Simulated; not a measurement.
# BCl+ (doublet): one geometry, many settings at distance B1–Cl2 = 2.501 Å

What do other methods and options give for BCl+ (doublet) at this geometry, and how long do they take?

Program: an electronic-structure code, Gaussian basis. Level of theory: the settings change from run to run. These are calculated values, not measurements.

14 further runs of the same task are left out: 14 that didn't finish.

## Step 1: What is computed

The geometry derives from a PBE0/def2-TZVP stationary point (not a proven minimum). One bond is set to the value named and the two fragments are kept rigid.

2 atoms, charge 1, spin multiplicity 2.

Atoms are counted from 1 here; the program's logs count them from 0.

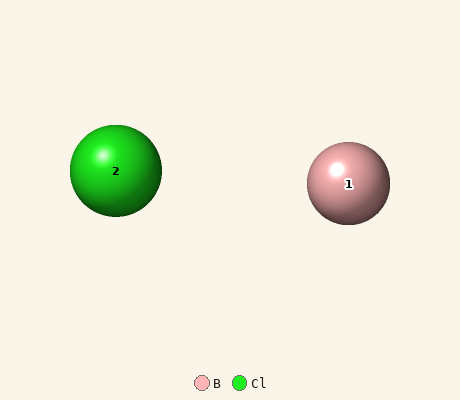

The geometry (boron pink, chlorine green); atoms are numbered from 1 in the order of the file.

## Step 2: MP2 on UHF/6-31G

File in.yaml:

```yaml
crystal:
  periodic: [false, false, false]
  atoms:
    - {symbol: B, position_ang: [0.000000, 0.000000, 0.000000]}
    - {symbol: Cl, position_ang: [0.000000, 0.000000, 2.501000]}
basis:
  gaussian: {orbitals: 6-31G}
total_charge: 1
magnetization: {spin_polarized: true, initial_magnetization: 1}
correlation: {method: mp2, electrons: outside_noble_gas}
```

The run is started by

```console
$ dft run in.yaml --threads 1 --pin off --events-out ev --progress --plain --max-ram 2393MiB
```

The program printed:

```text
Functional definition: HF
  name "HF"
  cite "Fock, Z. Phys. 61, 126 (1930) doi:10.1007/BF01340294"
  parent pbe
  exchange = exact_x
  correlation = 0
266 factors; integrals over basis functions are off by at most 1.5e-4 eV
mean field evaluation 1: about -13153.6816 eV, gradient 2.3e1 eV
mean field evaluation 2: about -13153.7135 eV, gradient 2.3e1 eV
mean field evaluation 4: about -13160.2384 eV, gradient 5.6e0 eV
mean field evaluation 8: about -13161.3841 eV, gradient 4.7e-1 eV
mean field evaluation 16: about -13161.3930 eV, gradient 4.1e-5 eV
mean field evaluation 32: about -13161.6499 eV, gradient 5.9e-4 eV
mean field evaluation 64: about -13157.0630 eV, gradient 1.2e-4 eV
mean field evaluation 96: about -13161.6452 eV, gradient 2.1e-2 eV
mean field evaluation 128: about -13152.1973 eV, gradient 2.1e1 eV
mean field evaluation 160: about -13161.6242 eV, gradient 3.8e-1 eV
mean field evaluation 192: about -13161.6549 eV, gradient 8.7e-2 eV
mean field evaluation 224: about -13161.4938 eV, gradient 1.3e0 eV
mean field evaluation 256: about -13161.5845 eV, gradient 4.2e-1 eV
mean field evaluation 288: about -13161.6487 eV, gradient 7.7e-2 eV
mean field evaluation 320: about -13156.1251 eV, gradient 8.0e0 eV
mean field evaluation 352: about -13158.2459 eV, gradient 7.0e0 eV
mean field evaluation 384: about -13161.6457 eV, gradient 2.8e-6 eV
mean field -13161.64988382 eV, -483.6817119438 hartree, gradient 2.2e-6 eV, S^2 0.837499; 22 other end points of the search recorded, 0 dependent functions left out
6 core orbitals not correlated: weight in the atoms' cores, before any rotation towards them, 1.000 or more for the frozen orbitals, at most 0.000 for the correlated occupied ones
reference -13161.64988382 eV, -483.6817119438 hartree; 5, 4 occupied and 11, 12 virtual orbitals, 266 factors
second order -1.55402679 eV of doubles, -0.00000000 eV of singles
Total energy: -13163.20391062 eV, -483.7388213751 hartree
```

It took 1.2 s on 1 thread of AMD EPYC 7R43, shared host.

From the report: ⟨S²⟩ of the determinant 0.837 (pure doublet: 0.75).

## Step 3: MP2 on UHF/def2-SVPD

in.yaml, as its differences from that of step 2:

```diff
@@ -6,3 +6,3 @@
 basis:
-  gaussian: {orbitals: 6-31G}
+  gaussian: {orbitals: def2-SVPD, fitting: {mean_field: def2-universal-jkfit}}
 total_charge: 1
@@ -10 +10,2 @@
 correlation: {method: mp2, electrons: outside_noble_gas}
+output: {forces: true}
```

The command is unchanged.

The program printed:

```text
Functional definition: HF
  name "HF"
  cite "Fock, Z. Phys. 61, 126 (1930) doi:10.1007/BF01340294"
  parent pbe
  exchange = exact_x
  correlation = 0
203 factors; integrals over basis functions are off by at most 2.0e-1 eV
mean field evaluation 1: about -13150.3092 eV, gradient 2.4e1 eV
mean field evaluation 2: about -13147.3741 eV, gradient 3.7e1 eV
mean field evaluation 4: about -13157.2200 eV, gradient 3.2e0 eV
mean field evaluation 8: about -13157.5821 eV, gradient 1.2e-2 eV
mean field evaluation 16: about -13157.8314 eV, gradient 1.4e0 eV
mean field evaluation 32: about -13157.5821 eV, gradient 6.8e-5 eV
mean field evaluation 64: about -13155.6839 eV, gradient 1.2e-3 eV
mean field evaluation 96: about -13155.8100 eV, gradient 1.1e0 eV
mean field evaluation 128: about -13157.7836 eV, gradient 1.4e0 eV
mean field evaluation 160: about -13155.8529 eV, gradient 2.9e-1 eV
mean field evaluation 192: about -13153.5412 eV, gradient 1.2e0 eV
mean field evaluation 224: about -13157.5821 eV, gradient 1.3e-2 eV
mean field -13157.91185477 eV, -483.5443419097 hartree, gradient 1.0e-6 eV, S^2 0.937174; 27 other end points of the search recorded, 0 dependent functions left out
6 core orbitals not correlated: weight in the atoms' cores, before any rotation towards them, 1.000 or more for the frozen orbitals, at most 0.000 for the correlated occupied ones
reference -13157.91185477 eV, -483.5443419097 hartree; 5, 4 occupied and 36, 37 virtual orbitals, 203 factors
second order -4.19485139 eV of doubles, -0.00000000 eV of singles
the calculation of the forces begins
Total energy: -13162.10670615 eV, -483.6984998548 hartree
Atom 0 at     0.000000     0.000000     0.000000 Å, force     0.000000     0.000000    -0.007833 eV/Å
Atom 1 at     0.000000     0.000000     2.501000 Å, force    -0.000000    -0.000000     0.007833 eV/Å
Dipole moment:     0.000906    -0.000000    -1.136789 e Å
```

It took 3.6 s on 1 thread of AMD EPYC 7R43, shared host.

From the report: ⟨S²⟩ of the determinant 0.937 (pure doublet: 0.75).

## Step 4: CCSDT on ROHF/6-31G

File in.yaml:

```yaml
crystal:
  periodic: [false, false, false]
  atoms:
    - {symbol: B, position_ang: [0.000000, 0.000000, 0.000000]}
    - {symbol: Cl, position_ang: [0.000000, 0.000000, 2.501000]}
basis:
  gaussian: {orbitals: 6-31G}
total_charge: 1
magnetization: {spin_polarized: false, initial_magnetization: 1}
correlation: {method: ccsdt, electrons: all}
```

Launched as before.

The program printed:

```text
Functional definition: HF
  name "HF"
  cite "Fock, Z. Phys. 61, 126 (1930) doi:10.1007/BF01340294"
  parent pbe
  exchange = exact_x
  correlation = 0
433 factors; integrals over basis functions are off by at most 9.1e-8 eV
mean field evaluation 1: about -13153.4587 eV, gradient 2.9e1 eV
mean field evaluation 2: about -13153.4893 eV, gradient 2.9e1 eV
mean field evaluation 4: about -13160.3649 eV, gradient 7.9e0 eV
mean field evaluation 8: about -13161.1667 eV, gradient 5.5e-1 eV
mean field evaluation 16: about -13161.2128 eV, gradient 4.0e-1 eV
mean field evaluation 32: about -13161.6270 eV, gradient 1.9e-6 eV
mean field evaluation 64: about -13161.1741 eV, gradient 1.3e-4 eV
mean field evaluation 96: about -13156.5417 eV, gradient 1.9e0 eV
mean field evaluation 128: about -13156.9365 eV, gradient 2.3e0 eV
mean field evaluation 160: about -13161.5882 eV, gradient 7.5e-1 eV
mean field evaluation 192: about -13161.6127 eV, gradient 1.1e0 eV
mean field evaluation 224: about -13150.3837 eV, gradient 1.2e0 eV
mean field evaluation 256: about -13148.5477 eV, gradient 4.3e0 eV
mean field evaluation 288: about -13161.6270 eV, gradient 1.6e-3 eV
mean field evaluation 320: about -13161.6270 eV, gradient 1.4e-3 eV
mean field evaluation 352: about -13153.9423 eV, gradient 4.9e-4 eV
mean field evaluation 384: about -13153.4749 eV, gradient 1.4e-1 eV
mean field evaluation 416: about -13154.8833 eV, gradient 2.0e0 eV
mean field -13161.62704961 eV, -483.6808728019 hartree, gradient 2.3e-6 eV, S^2 0.750000; 14 other end points of the search recorded, 0 dependent functions left out
mean field evaluation 448: about -13153.7136 eV, gradient 2.3e1 eV
mean field evaluation 480: about -13160.7013 eV, gradient 4.6e0 eV
mean field evaluation 512: about -13161.6491 eV, gradient 9.0e-2 eV
mean field evaluation 544: about -13161.6478 eV, gradient 6.1e-2 eV
mean field evaluation 576: about -13156.3884 eV, gradient 8.3e0 eV
mean field evaluation 608: about -13156.0366 eV, gradient 4.5e-1 eV
mean field evaluation 640: about -13161.6455 eV, gradient 5.3e-2 eV
determinant -13161.62704961 eV, -483.6808728019 hartree, with singles and doubles -13164.25623555 eV, -483.7774936031 hartree
determinant -13161.17406795 eV, -483.6642260328 hartree, with singles and doubles -13163.90117330 eV, -483.7644453059 hartree
determinant -13156.58896827 eV, -483.4957267275 hartree, with singles and doubles -13159.83756078 eV, -483.6151103005 hartree
determinant -13150.40570960 eV, -483.2684961627 hartree, with singles and doubles -13152.67858473 eV, -483.3520227830 hartree
determinant -13161.62704961 eV, -483.6808728019 hartree, with singles and doubles -13164.25673609 eV, -483.7775119978 hartree
determinant -13161.17406795 eV, -483.6642260328 hartree, with singles and doubles -13163.90665372 eV, -483.7646467078 hartree
reference -13161.62704961 eV, -483.6808728019 hartree; 11, 10 occupied and 11, 12 virtual orbitals, 433 factors
second order -1.74155969 eV of doubles, -0.00579261 eV of singles
cycle   1  -2.21306167 eV  change   -4.7e-1 eV  update   8.9e-2
cycle   2  -2.53661516 eV  change   -3.2e-1 eV  update   4.5e-2
cycle   3  -2.66802490 eV  change   -1.3e-1 eV  update   2.6e-2
cycle   4  -2.67233377 eV  change   -4.3e-3 eV  update   8.0e-3
cycle   5  -2.67199645 eV  change    3.4e-4 eV  update   4.5e-3
cycle   6  -2.67431475 eV  change   -2.3e-3 eV  update   2.4e-3
cycle   7  -2.67527826 eV  change   -9.6e-4 eV  update   1.6e-3
cycle   8  -2.67476447 eV  change    5.1e-4 eV  update   9.9e-4
cycle   9  -2.67502627 eV  change   -2.6e-4 eV  update   5.5e-4
cycle  10  -2.67531669 eV  change   -2.9e-4 eV  update   2.9e-4
cycle  11  -2.67529232 eV  change    2.4e-5 eV  update   1.7e-4
cycle  12  -2.67541654 eV  change   -1.2e-4 eV  update   1.0e-4
cycle  13  -2.67534446 eV  change    7.2e-5 eV  update   5.0e-5
cycle  14  -2.67532919 eV  change    1.5e-5 eV  update   3.0e-5
cycle  15  -2.67531570 eV  change    1.3e-5 eV  update   1.9e-5
cycle  16  -2.67532320 eV  change   -7.5e-6 eV  update   1.0e-5
cycle  17  -2.67532955 eV  change   -6.3e-6 eV  update   5.7e-6
cycle  18  -2.67533128 eV  change   -1.7e-6 eV  update   3.4e-6
cycle  19  -2.67533276 eV  change   -1.5e-6 eV  update   1.8e-6
Total energy: -13164.30238237 eV, -483.7791894673 hartree
```

Wall time 9 s (1 thread of AMD EPYC 7R43, shared host).

From the report: correlation -2.6753 eV; T1 0.010; largest double amplitude 0.11.

(Continued in part 2 of 2.)
